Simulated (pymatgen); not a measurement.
# Ca₃Mn₂Si₃O₁₂: X-ray and neutron lines compared

Ca₃Mn₂Si₃O₁₂ (space group Ia3̄d, No. 230), with a = 12.070 Å. Both patterns were computed from this one structure by kinematic theory, for X-rays of 0.4592 Å and neutrons of 1.494 Å (nuclear scattering alone). The axis Q = 4π sin θ/λ doesn’t depend on the wavelength, so lines of the same planes stand at the same place.

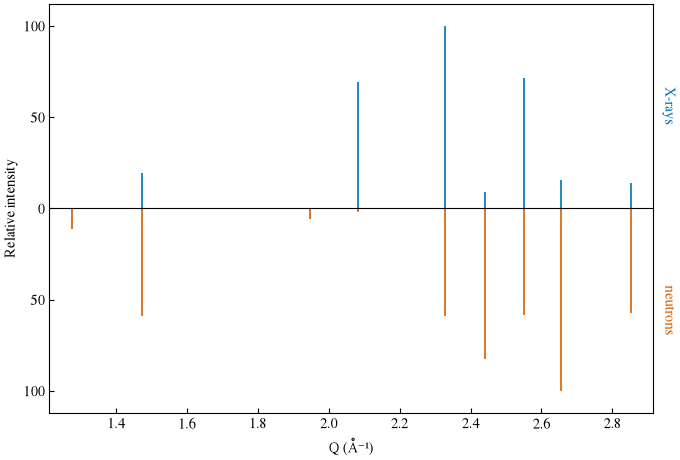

In the range that both cover, (420) (d = 2.699 Å) is the strongest line with X-rays and (431) (d = 2.367 Å) with neutrons. (431) goes from 16 % with X-rays to 100 % with neutrons. (400) goes from 69 % with X-rays to 2 % with neutrons. X-rays scatter from electrons, so Mn with 25 of them outweighs O with 8, and the atoms' scattering falls off towards high Q. Neutrons scatter from nuclei, without such a fall-off, and with scattering lengths that have nothing to do with the number of electrons: −3.7 fm for Mn, 4.7 fm for Ca, 4.1 fm for Si and 5.8 fm for O. The negative sign of Mn means a phase opposite to that of the other nuclei. The X-ray pattern was computed with B factors of 0.9 to 1.1 Å², the neutron pattern with the atoms at rest. Both patterns are scaled to their strongest line in the range shown; lines under about 0.5 % are missing.

What the underlying runs cost (pymatgen, Ca3Mn2Si3O12), all on 1 thread of Arm Neoverse N1, shared host:

| run | wall time |
| --- | --- |
| X-ray powder pattern | 2.6 s |
| neutron powder pattern | 2.8 s |
